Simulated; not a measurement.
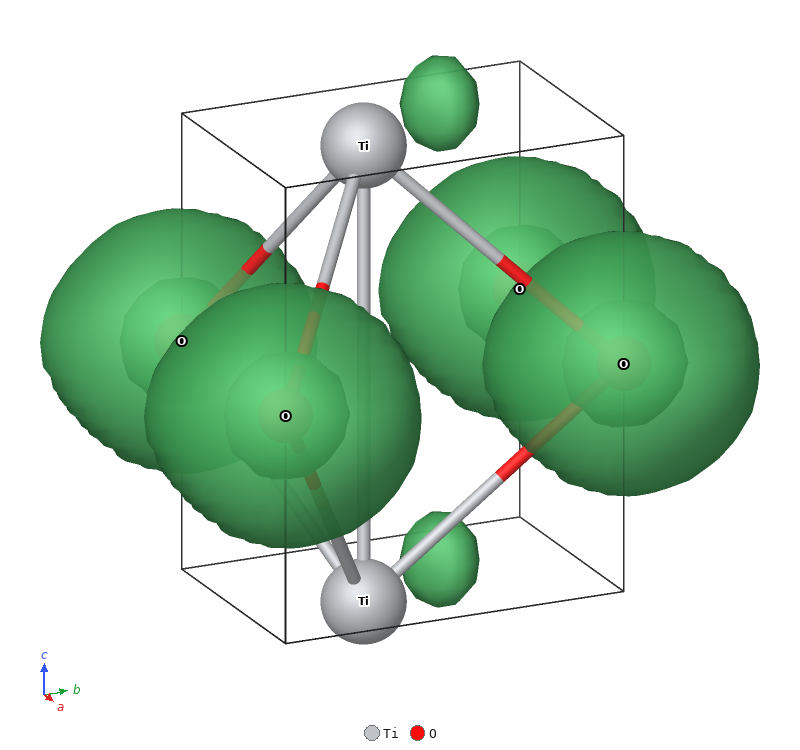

Figure 1: TiO. Isosurface of the electron localisation function at 0.7 (green), seen slightly off an axis. Core shells and regions of very low density are left out. Sticks mark near contacts.

Space group P-6m2.

Method: Kohn-Sham DFT of a periodic cell, LDA, built-in PAW.

Core electrons are frozen (PAW), and the valence fields are smoothed inside the atomic spheres.

Identify the bonds, lone pairs and shells in this picture.

Answer. The ELF exceeds this value in one region wrapped around O (its valence shell) and one pocket between the atoms, centred on no nucleus (multi-centre or interstitial), counted in one cell of 2 atoms. Regions shared between cells count once.

Values along the shortest contacts:
Ti–O (2.11 Å): the ELF peaks at about 0.80 in the valence shell of O, 0.6 Å from its nucleus, and is about 0.10 at the midpoint: no localised pair shows between them. Ti–Ti (2.76 Å): the ELF is about 0.15 at the midpoint: no localised pair shows between them.

Metal or insulator at this level of theory?

Answer. It is gapless in this calculation (a metal or semimetal); semilocal functionals without U, or without the true magnetic order, often close the gap of such compounds.

Cost: a run of the LDA cell relaxation behind this (2 atoms in its input) took 6.6 s of wall time on 2 threads of Intel Xeon 6975P-C (Granite Rapids), with a peak memory of 0.38 GiB. The command was `dft run input.yaml --threads 2 --pin off --max-ram 5632MiB --backend cpu --events-out ev --progress --plain --runs-dir out`. The host was shared, and the program was a development build.
